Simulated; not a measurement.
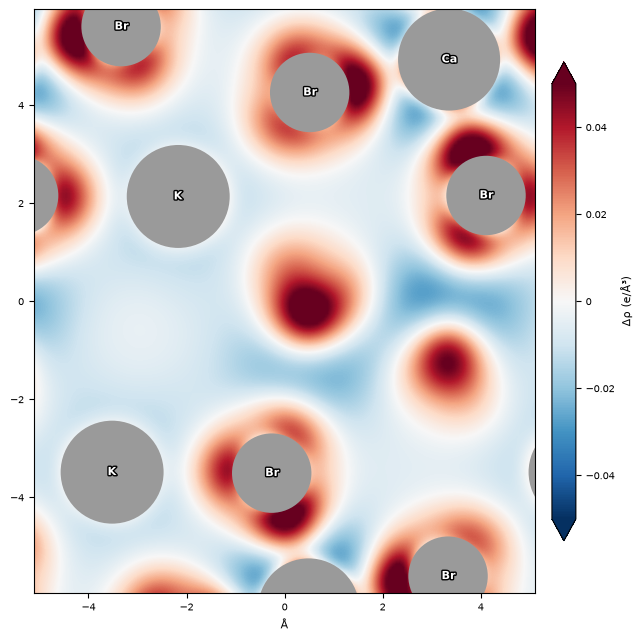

*KCaBr3. Bonding charge density, ρ(crystal) − Σ ρ(neutral atoms): a map on the (111) plane of the conventional cell, with grey discs over the atomic cores. Cores are masked to 1.0 Å (K), 1.0 Å (Ca) and 0.8 Å (Br).*

Space group P2_1/m. The cell comes from a database of computed structures, not from a measurement.

Method: DFT r2SCAN, scalar-relativistic, plane waves, PAW.

Core electrons are frozen (PAW), so the fields are smoothed inside the atomic spheres.

> Describe the bonding charge.

Br–Ca (2.88 Å): Δρ is +0.03 e/Å³ at the midpoint. Br–K (3.26 Å): Δρ is +0.008 e/Å³ at the midpoint, so little or no bond charge builds up halfway. Over the whole cell, outside the masked cores, the largest gain, 0.07 e/Å³, lies 1.0 Å from a bromine nucleus, and the largest loss, 0.03 e/Å³, lies 1.3 Å from a calcium nucleus. In all about 0.19 e an atom is rearranged against the free atoms. Bader charges: K +0.86, Ca +1.57 and Br −0.81 e.

The run took 2.4 min on 2 threads of Arm Neoverse N1 (shared host), peak memory 1.4 GiB.
